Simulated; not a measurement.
# interstitial H in SiO2: molecular dynamics, part 2 of 3

Purpose: to see whether the interstitial stays in its void or moves on. The start is relaxed first. Runs: 230 steps of 0.5 fs under a Langevin thermostat at 600 K; 230 steps of 0.75 fs at constant energy, with velocities drawn for 840 K. The host cell (P4_2/mnm) has 24 atoms; the extra atom is the last.

DFT PBE+D3(BJ), plane waves, PAW, scalar-relativistic, collinear spin.

### 5 More of the same log: dynamics from the start

Output, continued (excerpt; [...] marks lines left out):

```text
md step    12: t =     6.00 fs  T =   307.4 K  F+E_penalty+E_count = -14203.35155972 eV  E_kin = 0.993423 eV  (6 SCF iters, 3 dispersion substeps)
[...]
md step    29: t =    14.50 fs  T =   252.0 K  F+E_penalty+E_count = -14203.12856311 eV  E_kin = 0.814269 eV  (7 SCF iters, 3 dispersion substeps)
[...]
md step    46: t =    23.00 fs  T =   254.1 K  F+E_penalty+E_count = -14203.09419714 eV  E_kin = 0.821008 eV  (7 SCF iters, 3 dispersion substeps)
[...]
WARN: dispersion: an atom stands within reach of a switch of its C6 between two reference coordination numbers of its element: through that C6 alone, e_disp changes by 0.025 eV or more while the distances to its neighbours run over a stretch of 0.05 Å that contains this geometry (sites [...]
--- Forces (eV/Å), atoms counted from 1 ---
  atom   1  Si     0.54437704     0.15962332     0.48158402
  atom   2  Si    -0.48430898     0.14744841     0.45284135
  atom   3  O     -1.75992554    -0.95129685    -0.39237103
  atom   4  O     -0.69854832     0.87327973    -0.95971775
  atom   5  O      1.80637565     1.23458636    -1.06270225
  atom   6  O      0.77156526    -0.74493262    -0.05195679
  atom   7  Si    -0.55831815     0.41463471    -0.96364195
  atom   8  Si    -0.15742332     0.70917457    -0.72841761
[...]
--- MD trajectory: 230 steps, t = 0.0 → 115.0 fs ---
  final state: T = 363.1 K   F+E_penalty+E_count = -14203.08387516 eV   E_kin = 1.173402 eV
```

Wall time 27 min (2 threads of Arm Neoverse V2, shared host); peak memory 0.61 GiB.

### 6 The trajectory

The trajectory, every 12 steps (energies from step 0); msd is the mean square displacement from the start, the centre of mass held:

```tsv
time (fs)	T (K)	potential energy change (meV/atom)	msd H (Å²)	msd O (Å²)	msd Si (Å²)
0.0	576	0.0	0.000	0.000	0.000
6.0	307	33.7	0.012	0.003	0.001
12.0	208	48.1	0.010	0.006	0.004
18.0	302	37.4	0.068	0.007	0.006
24.0	232	46.3	0.059	0.009	0.007
30.0	251	48.4	0.077	0.010	0.008
36.0	358	36.8	0.162	0.009	0.007
42.0	312	37.0	0.219	0.009	0.007
48.0	269	49.0	0.328	0.009	0.007
54.0	338	45.3	0.345	0.009	0.006
60.0	327	46.9	0.396	0.008	0.005
66.0	382	39.2	0.299	0.006	0.004
72.0	348	43.8	0.233	0.005	0.004
78.0	363	36.9	0.061	0.005	0.004
84.0	377	37.5	0.043	0.004	0.004
90.0	366	39.7	0.021	0.005	0.006
96.0	346	50.4	0.069	0.006	0.007
102.0	323	52.4	0.041	0.007	0.008
108.0	349	47.9	0.003	0.007	0.007
114.0	371	45.4	0.012	0.007	0.006
115.0	363	44.4	0.012	0.007	0.005
```

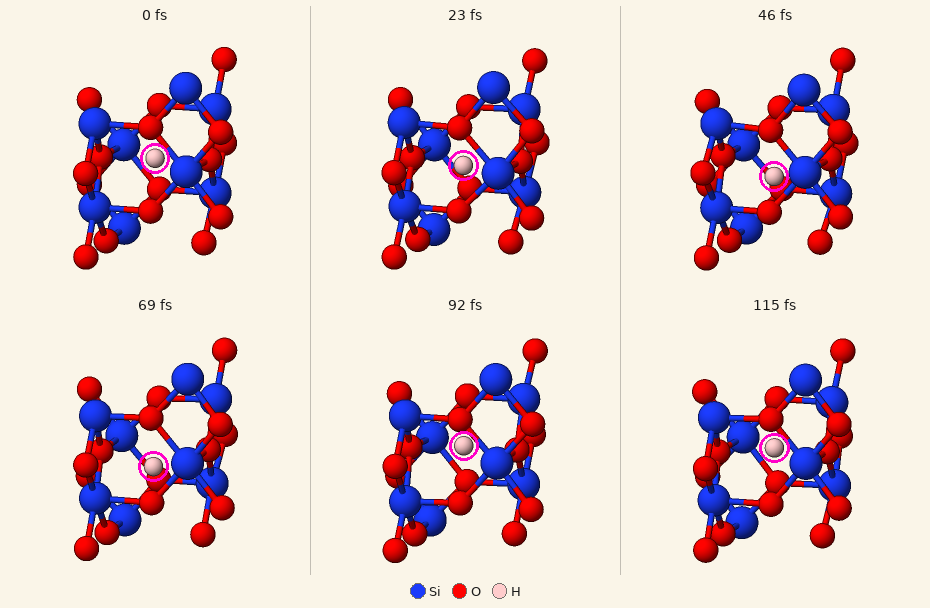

Six frames of the run, seen from a free direction. Each atom of the cell is drawn once, at one copy chosen for all pictures, so bonds across the cell's faces may be missing. Atoms are followed across the cell's faces. Sticks are the contacts of the first frame, kept unless stretched by 40 %.

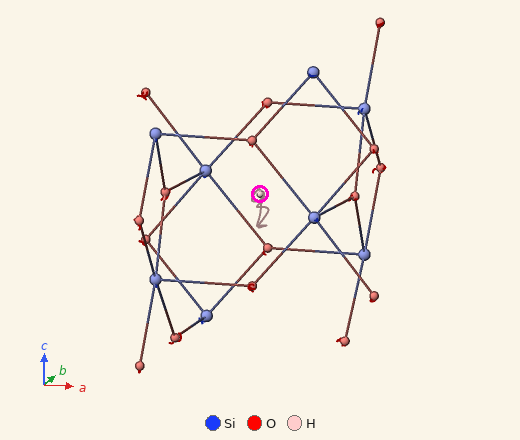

The track of every atom over the whole run, drawn from its starting place (pale balls).

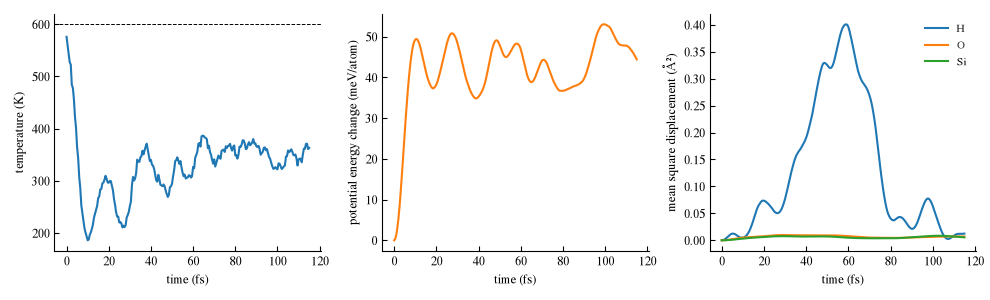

Time series of the run, each on its own scale. The dashed line is the set temperature.

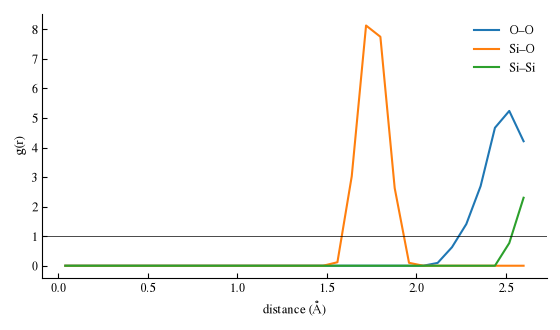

Pair distribution functions over the second half of the run, in bins of 0.08 Å, lightly smoothed, out to 2.6 Å.

First peaks of g(r) that rise above 1 (not always the tallest), and, where a minimum follows, the mean number of second-named atoms round a first-named one up to the next minimum:

```tsv
pair	peak (Å)	height	minimum (Å)	neighbours
Si–O	1.72	8.1	2.04	6.0
```

### 7 Frames from the trajectory

Extended XYZ, with forces in eV/Å:

```xyz
25
Lattice="-4.125 -4.125 0.000 4.125 -4.125 0.000 0.000 0.000 5.295" Properties=species:S:1:pos:R:3:forces:R:3 pbc="T T T" time_fs=29.0 T=234 dE=1.2478
Si    0.059   -4.104    0.009   -0.586   -0.668    0.427
Si    2.058   -1.954    1.331   -0.102   -0.378   -0.616
O     1.297   -2.879    0.051   -0.857    0.990   -0.433
O     0.702   -0.710    1.283    1.997   -2.076    0.683
O    -1.290   -5.300    0.008   -0.339   -0.394   -1.170
O     3.302   -3.195    1.338    0.278   -1.018    0.399
Si    0.041   -4.111    2.663   -0.850   -0.227   -1.304
Si    1.910   -2.025    3.937    2.611   -0.103    1.107
O     1.198   -2.823    2.600    0.405    1.177   -0.208
O     0.688   -0.817    3.975    0.199    0.077    0.576
O    -1.363   -5.228    2.639   -0.584   -1.093    0.540
O     3.074   -3.414    3.928    1.466   -1.284    0.735
Si   -0.090    0.035    0.031   -1.030    1.256   -1.586
Si   -2.076   -2.073    1.264   -0.527   -1.517    2.204
O    -2.917   -2.846   -0.034    0.152   -0.595   -0.349
O     0.799   -4.979    1.391   -0.352    0.551   -1.514
O    -1.263   -1.313    0.036    0.470    1.270   -1.482
O    -0.792   -3.311    1.301    0.439   -0.414   -0.302
Si   -0.038   -0.034    2.647   -1.424    1.950   -0.177
Si   -1.974   -2.140    3.954   -1.709    1.116   -0.649
O    -2.772   -2.933    2.656   -1.494   -1.234   -0.594
O     0.915   -4.842    3.935    0.225    0.512    1.360
O    -1.284   -1.335    2.575    1.826    1.853    1.041
O    -0.740   -3.303    3.948    0.078    0.106    1.341
H     0.008   -6.241    3.720   -0.292    0.143   -0.026
25
Lattice="-4.125 -4.125 0.000 4.125 -4.125 0.000 0.000 0.000 5.295" Properties=species:S:1:pos:R:3:forces:R:3 pbc="T T T" time_fs=57.5 T=307 dE=1.2052
Si    0.010   -4.141   -0.033   -0.100    0.601   -0.273
Si    1.958   -1.996    1.284    0.982   -0.158    0.116
O     1.104   -2.753   -0.015    1.999   -0.274    0.282
O     0.760   -0.708    1.290    0.327   -1.105    0.049
O    -1.244   -5.371   -0.099   -0.541   -0.165    1.294
O     3.302   -3.240    1.323   -0.482    0.001   -0.372
Si   -0.008   -4.119    2.606    0.129    0.248    0.376
Si    2.047   -2.037    3.959   -1.706    0.228   -0.996
O     1.247   -2.868    2.583   -0.234    0.722    0.345
O     0.753   -0.799    3.970   -0.703    0.448   -0.820
O    -1.339   -5.293    2.620   -0.269   -0.348   -0.120
O     3.143   -3.391    3.999   -0.095   -0.955   -0.316
Si   -0.054    0.032   -0.037   -0.179   -0.466    1.128
Si   -2.041   -2.180    1.333   -0.913    1.937   -2.838
O    -2.891   -2.854   -0.095   -0.790   -0.830    0.850
O     0.782   -4.988    1.262   -0.473    0.499    1.360
O    -1.377   -1.240    0.003    2.323    0.596    0.420
O    -0.811   -3.336    1.283    0.422   -0.676   -0.207
Si   -0.056    0.059    2.642   -0.029   -1.285   -0.541
Si   -2.081   -1.997    3.924    0.988   -1.690    1.523
O    -2.772   -2.982    2.616    0.096   -0.397   -0.108
O     0.913   -4.836    3.937   -1.393    0.973   -0.376
O    -1.282   -1.323    2.593    1.265    1.858    0.028
O    -0.778   -3.261    3.976    0.063   -0.889   -0.874
H     0.089   -6.360    3.352   -0.688    1.127    0.070
25
Lattice="-4.125 -4.125 0.000 4.125 -4.125 0.000 0.000 0.000 5.295" Properties=species:S:1:pos:R:3:forces:R:3 pbc="T T T" time_fs=86.0 T=370 dE=0.9488
Si   -0.044   -4.067   -0.054   -0.108    0.419   -1.444
Si    2.095   -2.066    1.264   -1.507    0.054    0.169
O     1.229   -2.844   -0.054    0.133    0.591    0.609
O     0.814   -0.847    1.315   -0.751    1.550   -0.804
O    -1.288   -5.353   -0.027    0.659    0.002   -0.832
O     3.314   -3.352    1.251   -0.662    0.922    0.685
Si   -0.049   -4.072    2.523    0.021    0.416    2.577
Si    2.025   -2.063    3.912   -0.030    0.084    0.207
O     1.189   -2.831    2.583    1.030    0.037   -0.463
O     0.819   -0.788    3.887    0.112    0.456    0.962
O    -1.295   -5.354    2.586    1.251   -0.423    0.149
O     3.227   -3.438    3.966   -0.936    0.768   -0.581
Si    0.017   -0.030   -0.013    0.907   -0.556   -1.061
Si   -2.102   -1.956    1.247    0.937   -1.455    0.564
O    -2.930   -2.812   -0.040    0.941   -0.250    0.733
O     0.807   -4.869    1.250   -0.400    0.108    0.055
O    -1.155   -1.330   -0.114   -1.154    0.803    2.165
O    -0.887   -3.285    1.243    0.863   -0.492    0.249
Si   -0.020    0.053    2.608    1.186   -1.233    0.177
Si   -2.066   -2.006    3.916   -0.578   -0.213   -0.613
O    -2.843   -2.839    2.591   -0.715    0.201   -0.993
O     0.907   -4.747    3.947   -0.677    0.140   -0.804
O    -1.251   -1.182    2.607   -0.888   -1.161   -1.234
O    -0.879   -3.274    3.897    1.103   -1.425   -0.120
H     0.133   -6.276    3.975   -0.739    0.657   -0.351
25
Lattice="-4.125 -4.125 0.000 4.125 -4.125 0.000 0.000 0.000 5.295" Properties=species:S:1:pos:R:3:forces:R:3 pbc="T T T" time_fs=115.0 T=363 dE=1.1105
Si   -0.030   -4.045   -0.120    0.544    0.160    0.482
Si    2.130   -2.065    1.242   -0.484    0.147    0.453
O     1.303   -2.792   -0.074   -1.760   -0.951   -0.392
O     0.895   -0.783    1.250   -0.699    0.873   -0.960
O    -1.261   -5.368   -0.061    1.806    1.235   -1.063
O     3.342   -3.299    1.215    0.772   -0.745   -0.052
Si    0.020   -4.063    2.545   -0.558    0.415   -0.964
Si    2.131   -2.079    3.894   -0.157    0.709   -0.728
O     1.287   -2.788    2.573   -0.743   -0.414   -0.622
O     0.937   -0.715    3.849   -0.347   -0.737    0.867
O    -1.175   -5.415    2.517    0.548    0.959    1.353
O     3.298   -3.444    3.875   -1.038    0.472   -0.246
Si    0.067    0.042   -0.115   -0.320   -1.281    1.103
Si   -2.073   -1.993    1.185    0.513    0.397    2.875
O    -2.847   -2.812   -0.109    0.038   -0.161    1.334
O     0.824   -4.805    1.231    0.684   -1.078   -1.102
O    -1.225   -1.144   -0.042   -0.799   -2.372   -1.185
O    -0.853   -3.309    1.228    0.017    0.656   -0.424
Si    0.058   -0.049    2.536   -0.655    0.786   -0.216
Si   -2.124   -2.010    3.909    1.679    1.157   -2.787
O    -2.988   -2.760    2.553    1.907    0.255   -0.811
O     0.937   -4.691    3.821    0.094   -0.686    1.749
O    -1.200   -1.261    2.553   -0.799   -0.521   -0.192
O    -0.861   -3.295    3.813    0.136    0.174    1.547
H     0.067   -6.198    3.961   -0.378    0.551   -0.019
```

Reading of run 1. Against a set 600 K the second half averages 352 K with a spread of 19 K (in equilibrium 25 atoms would scatter by about 98 K, over a far longer run); 44 meV/atom has gone into potential energy, and a thermostat that acts over some 200 fs has not made it up in 115 fs. The farthest move is 0.63 Å against a mean nearest distance of 1.7 Å: a large displacement, and the run is too short to tell whether atoms leave their places. The interstitial H25 strays up to 0.63 Å from where this run began and ends 0.11 Å from it (the host's drift taken out), so it has kept its site.

### 8 Run 2

230 steps of 0.75 fs at constant energy, with velocities drawn for 840 K, starting from the last frame of an earlier run, with new velocities.

Input file input.yaml:

```yaml
accuracy: low
crystal:
  lattice:
    - [-4.1246, -4.1246, 0.0]
    - [4.1246, -4.1246, 0.0]
    - [0.0, 0.0, 5.2948]
  atoms:
    - { symbol: Si, position: [0.4939747, 0.48672541, -0.0227021] }
    - { symbol: Si, position: [-0.00785324, 0.50846006, 0.23454224] }
    - { symbol: O, position: [0.18053388, 0.49641075, -0.01402456] }
    - { symbol: O, position: [-0.01361603, 0.20341326, 0.23615806] }
    - { symbol: O, position: [0.80362036, 0.49780291, -0.01144641] }
    - { symbol: O, position: [-0.00522597, 0.8051281, 0.22952191] }
    - { symbol: Si, position: [0.4900968, 0.49492127, 0.48056759] }
    - { symbol: Si, position: [-0.00634159, 0.51035708, 0.73549803] }
    - { symbol: O, position: [0.18198042, 0.4940541, 0.48589703] }
    - { symbol: O, position: [-0.02682772, 0.2002589, 0.72700317] }
    - { symbol: O, position: [0.79894294, 0.5140348, 0.47540739] }
    - { symbol: O, position: [0.01775749, 0.81727523, 0.73190826] }
    - { symbol: Si, position: [-0.01316281, 0.00298782, -0.02166168] }
    - { symbol: Si, position: [0.492916, -0.00964651, 0.22386416] }
    - { symbol: O, position: [0.68595723, -0.00430039, -0.02055407] }
    - { symbol: O, position: [0.48261201, 0.68231646, 0.23256594] }
    - { symbol: O, position: [0.28724812, -0.00983019, -0.00785873] }
    - { symbol: O, position: [0.50450619, 0.29765585, 0.23189131] }
    - { symbol: Si, position: [-0.00107417, 0.01294128, 0.47897834] }
    - { symbol: Si, position: [0.50114169, -0.01393056, 0.73822166] }
    - { symbol: O, position: [0.69683385, -0.02757676, 0.48208064] }
    - { symbol: O, position: [0.45503185, 0.68224914, 0.72158653] }
    - { symbol: O, position: [0.29824703, 0.00740595, 0.48208552] }
    - { symbol: O, position: [0.50381753, 0.29512199, 0.7200614] }
    - { symbol: H, position: [0.74328581, 0.75943112, 0.74801915], spin: 1.0 }
magnetization:
  spin_polarized: true
basis:
  ecutwfc: 420.0
kpoints:
  mp_grid: { grid: [2, 2, 2] }
hamiltonian:
  xc: pbe
  dispersion: d3bj
  pseudopotentials: { kind: paw, paw: { folder: soft_1 } }
scf:
  occupations: { method: fermi_dirac, width: 0.05 }
  lower_state_search: "off"
md:
  timestep: 0.75
  n_steps: 230
  ensemble: nve
  temperature: 840.0
  initial_velocities: maxwell_boltzmann
  seed: 316249
```

Launch:

```sh
$ dft run input.yaml --threads 2 --pin off --max-ram 5120MiB --backend cpu --events-out ev --progress --plain --runs-dir out
```

The log of the run (excerpt; [...] marks lines left out):

```text
Warning: md: disabling space-group detection — thermal motion breaks the input geometry's symmetry, so no spatial operation reduces the k-mesh or symmetrises the density; time reversal is kept, so that k and −k are solved as one point where they differ and the mesh holds both, and exact [...]
Warning: RAYON_NUM_THREADS=2 ignored (pool sized by the plan → 2); use --threads N
[...]
[... 5 set-up lines as earlier in the session ...]
[...]
Crystal: 25 atoms, lattice volume = 180.154 Å³
[...]
WARN: dispersion: an atom stands within reach of a switch of its C6 between two reference coordination numbers of its element: through that C6 alone, e_disp changes by 0.025 eV or more while the distances to its neighbours run over a stretch of 0.05 Å that contains this geometry (sites [...]
md step     0: t =     0.00 fs  T =   840.0 K  F+E_penalty+E_count = -14203.08387511 eV  E_kin = 2.605882 eV  conserved = -14200.47799353 eV  (11 SCF iters)
[...]
Starting moments: Σ|m| = 1 μB on 1 of 25 sites; this step starts from the density that it was given
[...]
spin=Collinear: Resta preconditioning applied to the charge; magnetization (m = ρ↑ − ρ↓) channel mixes plain (no charge-response kernel on spin).
[...]
SCF iter   6: F=—  HF=-14203.094726 eV  |F-HF|=—  |Δ(HF+E_count)|=   2.55e-7  Δρ=5.95e-6 (↑5.95e-6 ↓5.81e-6)  dr2=1.54e-7  dr2_m=2.94e-9  M=1.000 μB ∫|m|=1.040 μB  β_m=0.76  ethr=7.75e-11  ⟨swp⟩=4.8  Hψ=4563  notcnv=0
[...]
```

### 9 The output, continued: dynamics from the last frame of the run before

The log, continued (excerpt; [...] marks lines left out):

```text
WARN: dispersion: an atom stands within reach of a switch of its C6 between two reference coordination numbers of its element: through that C6 alone, e_disp changes by 0.025 eV or more while the distances to its neighbours run over a stretch of 0.05 Å that contains this geometry (sites [...]
md step     1: t =     0.75 fs  T =   843.5 K  F+E_penalty+E_count = -14203.09472601 eV  E_kin = 2.616600 eV  conserved = -14200.47812559 eV  (7 SCF iters, 3 dispersion substeps)
[...]
  atom   1  Si    -1.84820391     1.09415831    -1.11765663
  atom   2  Si     1.50803644    -0.39160488    -1.06236153
  atom   3  O     -0.76937550    -0.77666687    -2.90323850
  atom   4  O     -0.28555109     0.63861651    -0.96133377
  atom   5  O     -0.26203746    -0.12999670    -0.81006371
  atom   6  O      0.10928277     0.34924774     0.21368503
  atom   7  Si    -1.32200564     0.74179305    -1.97628822
  atom   8  Si     0.40023499    -1.29594939     2.07251825
[...]
--- MD trajectory: 230 steps, t = 0.0 → 172.5 fs ---
  final state: T = 628.6 K   F+E_penalty+E_count = -14202.42582094 eV   E_kin = 1.949932 eV
  conserved energy: peak-to-peak 3.161e-3 eV (1.264e-4 eV/atom) over 172.5 fs
```

It took 27 min on 2 threads of Arm Neoverse V2, shared host; peak memory 0.57 GiB.

### 10 Frames and traces

The trajectory, every 17 steps (energies from step 0); msd is the mean square displacement from the start, the centre of mass held:

```tsv
time (fs)	T (K)	potential energy change (meV/atom)	total energy change (meV/atom)	msd H (Å²)	msd O (Å²)	msd Si (Å²)
0.0	840	0.0	0.00	0.000	0.000	0.000
12.8	438	50.0	0.12	0.159	0.009	0.011
25.5	676	20.4	0.07	0.005	0.016	0.018
38.2	578	32.6	0.08	0.103	0.023	0.026
51.0	546	36.6	0.07	0.297	0.032	0.027
63.8	539	37.4	0.09	0.407	0.026	0.026
76.5	686	19.1	0.05	0.133	0.023	0.015
89.2	559	34.9	0.07	0.023	0.024	0.009
102.0	599	30.0	0.09	0.020	0.013	0.009
114.8	652	23.4	0.05	0.031	0.011	0.010
127.5	527	38.9	0.07	0.030	0.013	0.010
140.2	649	23.8	0.06	0.016	0.011	0.006
153.0	532	38.4	0.09	0.048	0.012	0.012
165.8	690	18.7	0.06	0.014	0.013	0.015
172.5	629	26.3	0.08	0.059	0.015	0.020
```

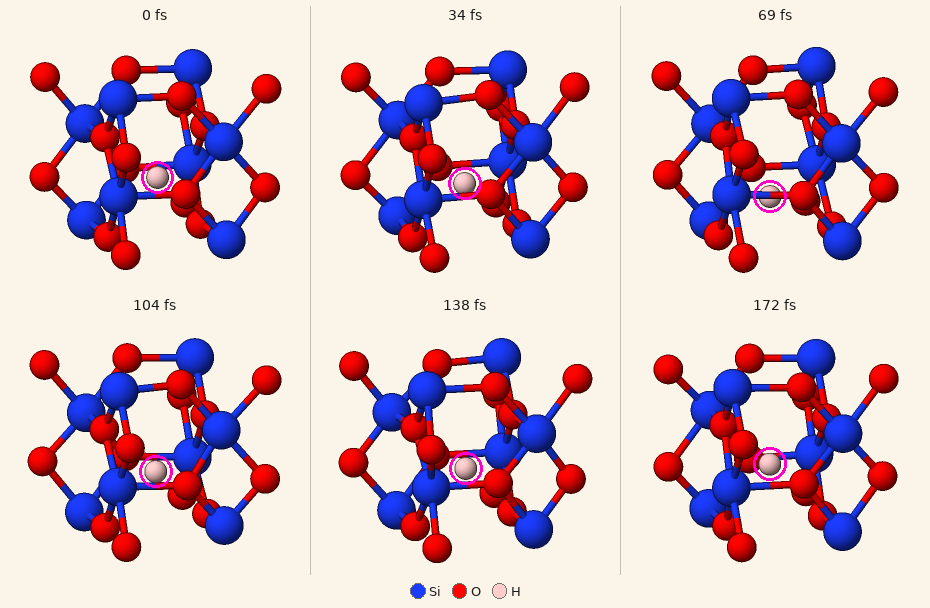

The system at six times, viewed slightly off an axis. Each atom of the cell is drawn once, at one copy chosen for all pictures, so bonds across the cell's faces may be missing. Atoms are followed across the cell's faces. Sticks are the contacts of the first frame, kept unless stretched by 40 %.

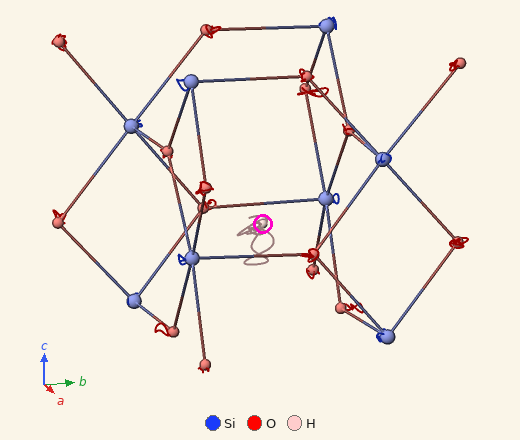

The track of every atom over the whole run, drawn from its starting place (pale balls).

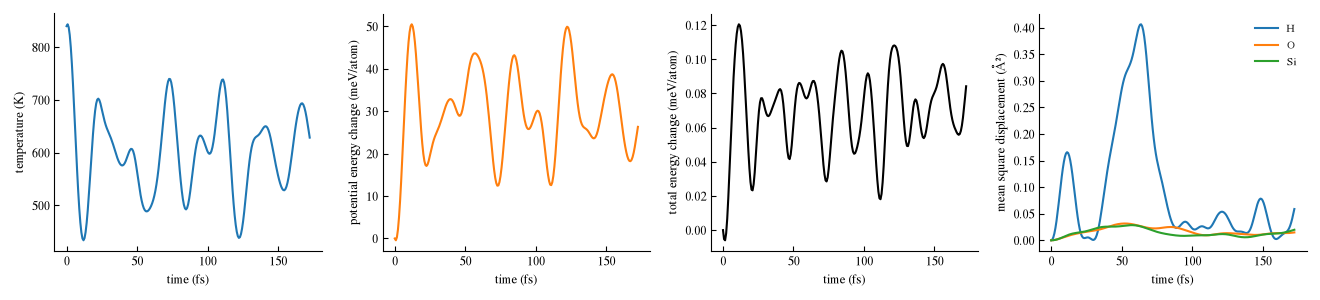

Traces against time; each panel has its own scale.

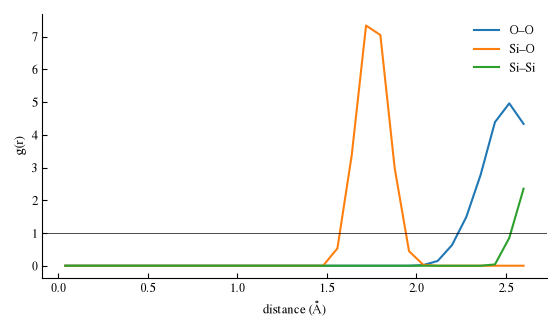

Pair distribution functions over the second half of the run, in bins of 0.08 Å, lightly smoothed, out to 2.6 Å.

First peaks of g(r) that rise above 1 (not always the tallest), and, where a minimum follows, the mean number of second-named atoms round a first-named one up to the next minimum:

```tsv
pair	peak (Å)	height	minimum (Å)	neighbours
Si–O	1.72	7.3	2.12	6.0
```

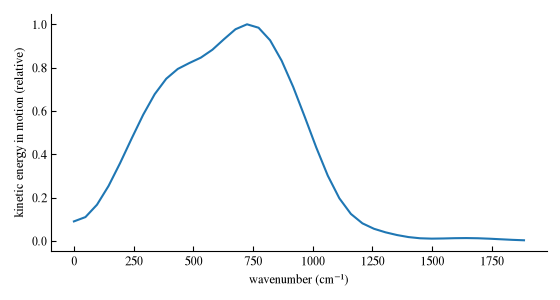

Power spectrum of the mass-weighted velocities; a run of 172 fs resolves no finer than about 390 cm⁻¹.

Maxima of the velocity power spectrum (cm⁻¹, relative height; resolution about 390 cm⁻¹): 730 (100).

(Part 2 of 3 ends here.)
